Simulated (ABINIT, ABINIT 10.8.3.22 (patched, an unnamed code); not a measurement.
## LiCl (Fm-3m): changed settings of a GW run in ABINIT

What do changed inputs do to GW on LiCl (Fm-3m)?

Main program and level: ABINIT 10.8.3.22 (patched build); LDA and many-body steps on it, plane waves.

The database entry behind the starting cell differs from later determinations by our own check (0.1 to 0.3 % short, probably kX units), so it need not match the best structure at ambient conditions.

### 1. Set-up

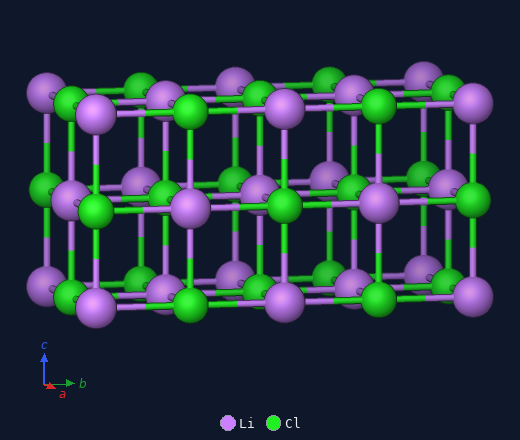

Start, viewed slightly off an axis; lithium purple, chlorine green. 1×2×1 cells are drawn. This picture shows the conventional cell, with its axes. Some periodic images of atoms are drawn too.

The cell and positions come from the Crystallography Open Database and are kept as given unless a step says otherwise.

### 2. Screening, 4×4×4 mesh, 68 bands, screening to 141.5 eV

This step: ABINIT 10.8.3.22 (patched build); RPA screening on LDA, plane waves, norm-conserving pseudopotentials.

The RPA dielectric matrix is built and inverted for each q.

Contents of run.abi:

```
acell 3*1.0 Angstrom
rprim 
  0.000000000000 2.564770000000 2.564770000000
  2.564770000000 0.000000000000 2.564770000000
  2.564770000000 2.564770000000 -0.000000000000
ntypat 2
znucl 3 17
natom 2
typat 1 2
xred 
  0.000000000000 0.000000000000 0.000000000000
  0.500000000000 0.500000000000 0.500000000000
pp_dirpath "pseudos"
pseudos "Li.upf, Cl.upf"
ecut 33
ngkpt 4 4 4
nshiftk 1
shiftk 0 0 0
kptopt 1
chksymbreak 0
istwfk *1
occopt 1
irdwfk 1
optdriver 3
nband 68
ecuteps 5.2
inclvkb 2
awtr 1
symchi 1
indata_prefix "in"
outdata_prefix "out"
tmpdata_prefix "tmp"
```

The run is started by

```
> abinit run.abi > log
```

The program printed:

```text
.Version 10.8.3.22 of ABINIT. v10.8.2 released Aug 2026.

 Symmetries : space group Fm -3 m (#225); Bravais cF (face-center cubic)
[... echo of the input left out ...]
== DATASET  1 ==================================================================
-   mpi_nproc: 1, omp_nthreads: -1 (-1 if OMP is not activated)

--- !DatasetInfo
iteration_state: {dtset: 1, }
dimensions: {natom: 2, nkpt: 8, mband: 68, nsppol: 1, nspinor: 1, nspden: 1, mpw: 2085, }
cutoff_energies: {ecut:  33.0, pawecutdg:  -1.0, }
electrons: {nelect:   1.00000000E+01, charge:   0.00000000E+00, occopt:   1.00000000E+00, tsmear:   1.00000000E-02, }

 SCREENING: Calculation of the susceptibility and dielectric matrices

 Based on a program developped by R.W. Godby, V. Olevano, G. Onida, and L. Reining.
 Incorporated in ABINIT by V. Olevano, G.-M. Rignanese, and M. Torrent.
.Using double precision arithmetic ; gwpc =  8

[... cell and pseudopotentials left out ...]
--------------------------------------------------------------------------------

 ==== K-mesh for the wavefunctions ====
 Number of points in the irreducible wedge :     8
[... list of points left out ...]
 Together with 48 symmetry operations and time-reversal symmetry
 yields    64 points in the full Brillouin Zone.

 ==== Q-mesh for the screening function ====
 Number of points in the irreducible wedge :     8
[... list of points left out ...]
 Together with 48 symmetry operations and time-reversal symmetry
 yields    64 points in the full Brillouin Zone.

 setmesh: FFT mesh size selected  =    25x   25x   25
          total number of points  =        15625

 vcoul_init : cutoff-mode = AUXILIARY_FUNCTION
 q-points for optical limit:   1
     1)      0.000010    0.000020    0.000030

- screening: taking advantage of time-reversal symmetry
- Maximum band index for partially occupied states nbvw = 5
- Remaining bands to be divided among processors   nbcw = 63
- Number of bands treated by each node ~63

 Number of electrons calculated from density =   10.0000; Expected =   10.0000
 average of density, n =  0.043917
 r_s =    1.7583
 omega_plasma =   20.2148 [eV]

 calculating chi0 at frequencies [eV] :
  1    0.000000E+00    0.000000E+00
  2    0.000000E+00    2.021481E+01

--------------------------------------------------------------------------------
  q-point number  1        q = ( 0.000000, 0.000000, 0.000000) [r.l.u.]
--------------------------------------------------------------------------------
[... chi0 elements left out ...]
 For q-point:  0.000010 0.000020 0.000030
  dielectric constant =   2.9963
  dielectric constant without local fields =   3.5112

  Average fulfillment of the sum rule on Im[epsilon] for q-point    1 :     72.29  [%]
[... wings left out ...]
  q-point number  2        q = ( 0.250000, 0.000000, 0.000000) [r.l.u.]
--------------------------------------------------------------------------------
[... chi0 elements left out ...]
  Average fulfillment of the sum rule on Im[epsilon] for q-point    2 :     81.12  [%]

 [... 6 further q-points ...]
```

Elapsed: 12 s, on 1 MPI rank of Arm Neoverse V2, shared host; peak memory 0.21 GiB.

This step gave:

| Item | Value |
| --- | --- |
| ε∞ with local fields, on this mesh, along the program's q direction | 2.996 |
| the same without local fields | 3.511 |
| plasma frequency | 20.21 eV |
| plane waves in the screening matrix | 137 |

Local fields lower ε∞ by 15 %. On a Γ-centred mesh this coarse the value itself is usually too large, while a short band sum pulls it down.

### 3. Base

The self-energy is evaluated for the states that the input lists, and the levels follow from it, in one-shot runs by the linearised quasiparticle equation.

This step: G0W0 on LDA, plane waves, norm-conserving pseudopotentials.

run.abi: that of step 2 with these lines changed.

```diff
@@ -23,8 +23,15 @@
 irdwfk 1
-optdriver 3
+optdriver 4
 nband 68
+gwcalctyp 0
+ecutsigx 33
+symsigma 1
+nkptgw 1
+kptgw 
+  0.0000000000 0.0000000000 0.0000000000
+bdgw 
+  3 9
 ecuteps 5.2
-inclvkb 2
-awtr 1
-symchi 1
+irdscr 1
+ppmodel 1
 indata_prefix "in"
```

The run is started by

```
> abinit run.abi > log
```

The program printed:

```text
.Version 10.8.3.22 of ABINIT. v10.8.2 released Aug 2026.

 Symmetries : space group Fm -3 m (#225); Bravais cF (face-center cubic)
[... echo of the input left out ...]
== DATASET  1 ==================================================================
-   mpi_nproc: 1, omp_nthreads: -1 (-1 if OMP is not activated)

--- !DatasetInfo
iteration_state: {dtset: 1, }
dimensions: {natom: 2, nkpt: 8, mband: 68, nsppol: 1, nspinor: 1, nspden: 1, mpw: 2085, }
cutoff_energies: {ecut:  33.0, pawecutdg:  -1.0, }
electrons: {nelect:   1.00000000E+01, charge:   0.00000000E+00, occopt:   1.00000000E+00, tsmear:   1.00000000E-02, }

 SIGMA: Calculation of the GW corrections

 Based on a program developped by R.W. Godby, V. Olevano, G. Onida, and L. Reining.
 Incorporated in ABINIT by V. Olevano, G.-M. Rignanese, and M. Torrent.
.Using double precision arithmetic ; gwpc =  8

[... cell and pseudopotentials left out ...]
--------------------------------------------------------------------------------

 ==== K-mesh for the wavefunctions ====
 Number of points in the irreducible wedge :     8
[... list of points left out ...]
 Together with 48 symmetry operations and time-reversal symmetry
 yields    64 points in the full Brillouin Zone.

 ==== Q-mesh for screening function ====
 Number of points in the irreducible wedge :     8
[... list of points left out ...]
 Together with 48 symmetry operations and time-reversal symmetry
 yields    64 points in the full Brillouin Zone.

 vcoul_init : cutoff-mode = AUXILIARY_FUNCTION
 q-points for optical limit:   1
     1)      0.000010    0.000020    0.000030
 setmesh: FFT mesh size selected  =    36x   36x   36
          total number of points  =        46656

 Number of electrons calculated from density =   10.0000; Expected =   10.0000
 average of density, n =  0.043917
 r_s =    1.7583
 omega_plasma =   20.2148 [eV]

 === KS Band Gaps ===
  >>>> For spin  1
   Minimum direct gap =   5.9890 [eV], located at k-point      :   0.0000  0.0000  0.0000
   Fundamental gap    =   5.9890 [eV], Top of valence bands at :   0.0000  0.0000  0.0000
                                       Bottom of conduction at :   0.0000  0.0000  0.0000
 SIGMA fundamental parameters:
 PLASMON POLE MODEL  1
 number of plane-waves for SigmaX                 2085
 number of plane-waves for SigmaC and W            137
 number of plane-waves for wavefunctions          2085
 number of bands                                    68
 number of independent spin polarizations            1
 number of spinorial components                      1
 number of k-points in IBZ                           8
 number of q-points in IBZ                           8
 number of symmetry operations                      48
 number of k-points in BZ                           64
 number of q-points in BZ                           64
 number of frequencies for dSigma/dE                 9
 frequency step for dSigma/dE [eV]                0.25
 number of omega for Sigma on real axis              0
 max omega for Sigma on real axis  [eV]           0.00
 zcut for avoiding poles [eV]                     0.10

 EPSILON^-1 parameters (SCR file):
 dimension of the eps^-1 matrix on file            137
 dimension of the eps^-1 matrix used               137
 number of plane-waves for wavefunctions          2085
 number of bands                                    68
 number of q-points in IBZ                           8
 number of frequencies                               2
 number of real frequencies                          1
 number of imag frequencies                          1

 matrix elements of self-energy operator (all in [eV])

 Perturbative Calculation

--- !SelfEnergy_ee
iteration_state: {dtset: 1, }
kpoint     : [   0.000,    0.000,    0.000, ]
spin       : 1
KS_gap     :    5.989
QP_gap     :    8.883
Delta_QP_KS:    2.894
data: !SigmaeeData |
     Band     E0 <VxcDFT>   SigX SigC(E0)      Z dSigC/dE  Sig(E)    E-E0       E
        3   0.082 -14.528 -18.906   2.214   0.801  -0.249 -16.261  -1.733  -1.650
        4   0.082 -14.528 -18.906   2.214   0.801  -0.249 -16.261  -1.733  -1.650
        5   0.082 -14.528 -18.906   2.214   0.801  -0.249 -16.261  -1.733  -1.650
        6   6.071  -9.728  -4.830  -3.519   0.843  -0.187  -8.566   1.162   7.233
        7  11.664  -9.876  -4.327  -3.728   0.832  -0.201  -8.360   1.516  13.180
        8  11.664  -9.876  -4.327  -3.728   0.832  -0.201  -8.360   1.516  13.180
        9  11.664  -9.876  -4.327  -3.728   0.832  -0.201  -8.360   1.516  13.180

== END DATASET(S) ==============================================================
================================================================================

 -outvars: echo values of variables after computation  --------
           etotal      0.0000000000E+00
            nband          68
             nkpt           8
          spgroup         225
 [... the other variables as echoed above ...]

 Calculation completed.
```

It took 4.5 s on 1 MPI rank; peak memory 0.22 GiB.

This step gave:

| Property | Result |
| --- | --- |
| G0W0 gap on the points computed | 8.883 eV |
| starting gap on the mesh | 5.989 eV |
| k of the valence top | 0, 0, 0 |
| k of the conduction bottom | 0, 0, 0 |
| Z at the valence top | 0.801 |
| Z at the conduction bottom | 0.843 |
| least direct G0W0 gap on the computed points | 8.883 eV |

The gap on the mesh goes from 5.99 eV to 8.88 eV, a correction of +2.89 eV.

### 4. No symmetry in the self-energy

run.abi: that of step 3 with these lines changed.

```diff
@@ -27,3 +27,3 @@
 ecutsigx 33
-symsigma 1
+symsigma 0
 nkptgw 1
```

The run is started by

```
> abinit run.abi > log
```

The program printed:

```text
.Version 10.8.3.22 of ABINIT. v10.8.2 released Aug 2026.

 Symmetries : space group Fm -3 m (#225); Bravais cF (face-center cubic)
[... echo of the input left out ...]
== DATASET  1 ==================================================================
-   mpi_nproc: 1, omp_nthreads: -1 (-1 if OMP is not activated)

--- !DatasetInfo
iteration_state: {dtset: 1, }
dimensions: {natom: 2, nkpt: 8, mband: 68, nsppol: 1, nspinor: 1, nspden: 1, mpw: 2085, }
cutoff_energies: {ecut:  33.0, pawecutdg:  -1.0, }
electrons: {nelect:   1.00000000E+01, charge:   0.00000000E+00, occopt:   1.00000000E+00, tsmear:   1.00000000E-02, }

 SIGMA: Calculation of the GW corrections

 Based on a program developped by R.W. Godby, V. Olevano, G. Onida, and L. Reining.
 Incorporated in ABINIT by V. Olevano, G.-M. Rignanese, and M. Torrent.
.Using double precision arithmetic ; gwpc =  8

[... cell and pseudopotentials left out ...]
--------------------------------------------------------------------------------

 ==== K-mesh for the wavefunctions ====
 Number of points in the irreducible wedge :     8
[... list of points left out ...]
 Together with 48 symmetry operations and time-reversal symmetry
 yields    64 points in the full Brillouin Zone.

 ==== Q-mesh for screening function ====
 Number of points in the irreducible wedge :     8
[... list of points left out ...]
 Together with 48 symmetry operations and time-reversal symmetry
 yields    64 points in the full Brillouin Zone.

 vcoul_init : cutoff-mode = AUXILIARY_FUNCTION
 q-points for optical limit:   1
     1)      0.000010    0.000020    0.000030
 setmesh: FFT mesh size selected  =    36x   36x   36
          total number of points  =        46656

 Number of electrons calculated from density =   10.0000; Expected =   10.0000
[...]
number of q-points in BZ                           64
 number of frequencies for dSigma/dE                 9
 frequency step for dSigma/dE [eV]                0.25
 number of omega for Sigma on real axis              0
 max omega for Sigma on real axis  [eV]           0.00
 zcut for avoiding poles [eV]                     0.10

 EPSILON^-1 parameters (SCR file):
 dimension of the eps^-1 matrix on file            137
 dimension of the eps^-1 matrix used               137
 number of plane-waves for wavefunctions          2085
 number of bands                                    68
 number of q-points in IBZ                           8
 number of frequencies                               2
 number of real frequencies                          1
 number of imag frequencies                          1

 matrix elements of self-energy operator (all in [eV])

 Perturbative Calculation

--- !SelfEnergy_ee
iteration_state: {dtset: 1, }
kpoint     : [   0.000,    0.000,    0.000, ]
spin       : 1
KS_gap     :    5.989
QP_gap     :    8.884
Delta_QP_KS:    2.895
data: !SigmaeeData |
     Band     E0 <VxcDFT>   SigX SigC(E0)      Z dSigC/dE  Sig(E)    E-E0       E
        3   0.082 -14.528 -18.906   2.215   0.801  -0.249 -16.261  -1.732  -1.650
        4   0.082 -14.528 -18.906   2.214   0.801  -0.249 -16.261  -1.732  -1.650
        5   0.082 -14.528 -18.906   2.213   0.801  -0.249 -16.262  -1.733  -1.651
        6   6.071  -9.728  -4.830  -3.519   0.843  -0.187  -8.566   1.162   7.233
        7  11.664  -9.876  -4.327  -3.728   0.832  -0.201  -8.360   1.516  13.180
        8  11.664  -9.876  -4.327  -3.728   0.832  -0.201  -8.360   1.516  13.180
        9  11.664  -9.876  -4.327  -3.728   0.832  -0.201  -8.360   1.516  13.180

== END DATASET(S) ==============================================================
================================================================================

 -outvars: echo values of variables after computation  --------
           etotal      0.0000000000E+00
            nband          68
             nkpt           8
          spgroup         225
 [... the other variables as echoed above ...]

 Calculation completed.
```

The job ended after 26 s (1 MPI rank; peak memory 0.22 GiB).

This step gave:

- G0W0 gap on the points computed: 8.883 eV
- starting gap on the mesh: 5.989 eV
- k of the valence top: 0, 0, 0
- k of the conduction bottom: 0, 0, 0
- Z at the valence top: 0.801
- Z at the conduction bottom: 0.843
- least direct G0W0 gap on the computed points: 8.883 eV

Against G0W0 in ABINIT (4×4×4 mesh, 68 bands, screening to 141.5 eV, Godby-Needs plasmon pole), the gap moves by +0.000 eV.

### 5. Point off the mesh

run.abi: that of step 4 with these lines changed.

```diff
@@ -27,8 +27,8 @@
 ecutsigx 33
-symsigma 0
+symsigma 1
 nkptgw 1
 kptgw 
-  0.0000000000 0.0000000000 0.0000000000
+  0.137 0.291 0
 bdgw 
-  3 9
+  5 6
 ecuteps 5.2
```

The run is started by

```
> abinit run.abi > log
```

The program printed:

```text
.Version 10.8.3.22 of ABINIT. v10.8.2 released Aug 2026.

 Symmetries : space group Fm -3 m (#225); Bravais cF (face-center cubic)
================================================================================
 Values of the parameters that define the memory need of the present run
     intxc =       0    ionmov =       0      iscf =       7    lmnmax =       6
     lnmax =       6     mgfft =      36  mpssoang =       3    mqgrid =    3001
     natom =       2  nloc_mem =       1    nspden =       1   nspinor =       1
    nsppol =       1      nsym =      48    n1xccc =    2501    ntypat =       2
    occopt =       1   xclevel =       1
-    mband =          68        mffmem =           1         mkmem =           8
       mpw =        2085          nfft =       46656          nkpt =           8
================================================================================
  Rough estimation (10% accuracy) of disk space for files :
================================================================================

--------------------------------------------------------------------------------
------------- Echo of variables that govern the present computation ------------
--------------------------------------------------------------------------------
 -outvars: echo values of preprocessed input variables --------
            acell      1.8897261259E+00  1.8897261259E+00  1.8897261259E+00 Bohr

             bdgw           5       6
      chksymbreak           0
             ecut      3.30000000E+01 Hartree
          ecuteps      5.20000000E+00 Hartree
         ecutsigx      3.30000000E+01 Hartree
          ecutwfn      3.30000000E+01 Hartree
-          fftalg         112
           irdscr           1
           irdwfk           1

              ixc       -1012
[...]
Unit cell volume ucvol=  2.2770464E+02 bohr^3
 Angles (23,13,12)=  6.00000000E+01  6.00000000E+01  6.00000000E+01 degrees

--- Pseudopotential description ------------------------------------------------
- Li Generated using ONCVPSP code by D. R. Hamann
-  3.00000   3.00000  180309                  znucl, zion, pspdat
12 -1012 1 -1 1944                            pspcod,pspxc,lmax,lloc,mmax
     nproj     2     2     0
  pspatm : epsatm=    2.61415252
         --- l  ekb(1:nproj) -->
[...]
pspatm: atomic psp has been read  and splines computed

- Cl Generated using ONCVPSP code by D. R. Hamann
- 17.00000   7.00000  180309                  znucl, zion, pspdat
12 -1012 2 -1 1016                            pspcod,pspxc,lmax,lloc,mmax
     nproj     2     2     2
  pspatm : epsatm=    8.88507506
         --- l  ekb(1:nproj) -->
[...]
1    3.854313    1.104197
             2   -2.920207   -0.831515
 pspatm: atomic psp has been read  and splines computed

   1.14992276E+02                                ecore*ucvol(ha*bohr**3)
--------------------------------------------------------------------------------

 ==== K-mesh for the wavefunctions ====
 Number of points in the irreducible wedge :     8
 Reduced coordinates and weights :

     1)     0.00000000E+00  0.00000000E+00  0.00000000E+00       0.01563
     2)     2.50000000E-01  0.00000000E+00  0.00000000E+00       0.12500
     3)     5.00000000E-01  0.00000000E+00  0.00000000E+00       0.06250
[...]
7)     5.00000000E-01  5.00000000E-01  0.00000000E+00       0.04688
     8)    -2.50000000E-01  5.00000000E-01  2.50000000E-01       0.09375

 Together with 48 symmetry operations and time-reversal symmetry
 yields    64 points in the full Brillouin Zone.

--- !ERROR
message: |
    k-point [ 1.3700E-01,  2.9100E-01,  0.0000E+00]  not in the list of k points treated in the preparatory SCF run.
     Change kptgw, or shiftk of previous run.

--- from the log ---
k-point [ 1.3700E-01,  2.9100E-01,  0.0000E+00]  not in the list of k points treated in the preparatory SCF run.
     Change kptgw, or shiftk of previous run.
```

Elapsed: 0.87 s, on 1 MPI rank; peak memory 0.05 GiB.

The run stopped with an error after 0.87 s.

The program's words: k-point [ 1.3700E-01,  2.9100E-01,  0.0000E+00]  not in the list of k points treated in the preparatory SCF run. Change kptgw, or shiftk of previous run.

The fault put into this input: point off the mesh.

### 6. The runs together

Times are wall times on 1 MPI rank of Arm Neoverse V2, shared host, good to a factor of about two. A run's time includes the screening step that it read.

```csv
run,mesh,bands,screening cutoff (eV),DFT gap (eV),gap on the mesh (eV),direct (eV),ε∞ used,time
base,4×4×4,68,141.5,5.989,8.883,8.883,3.00,16 s
no symmetry in the self-energy,4×4×4,68,141.5,5.989,8.883,8.883,3.00,38 s
```

### 7. Summary of results

```json
{
 "base": "8.883 eV",
 "no symmetry in the self-energy": "8.883 eV",
 "known limits": "not at the basis limit; coarse k mesh"
}
```

**Reading.** No symmetry in the self-energy: no change against base (keys changed: symsigma). Bands and cutoff are finite, so the gap is not at the basis limit. The miss can reach some tenths of an eV and take either sign; the mesh is an error of its own. In the G0W0 runs levels were corrected at 1 k point alone, so a gap called «on the mesh» is the least over those, and an edge elsewhere would be missed. The 4×4×4 mesh is coarse for this cell, which bears on the long-range parts of exchange and screening.

[Paths, hosts, dates, memory and timing lines, banners, echoed tables and standing remarks are left out of the program output.]

[Logs are printed without paths, hosts, clocks, repeated set-up lines and the standing remarks that a program may print on its own settings, such as how far it seeks lower states.]

[Runs of the session that timed out or met a known fault of the program may be left out.]

[Hosts, paths, dates, database ids (printed as entryN), source tags and the programs' standing remarks are cut or masked in the printed files.]

[G0W0 gaps are taken among the corrected bands and points alone; a level outside them can change the order at an edge.]

[Where the unnamed code stands beside ABINIT at settings called matched, ABINIT's density can come from a denser mesh and the files from another edition; pairs whose starting gaps differed by over 0.03 eV were left out, so agreement reads better than it is.]
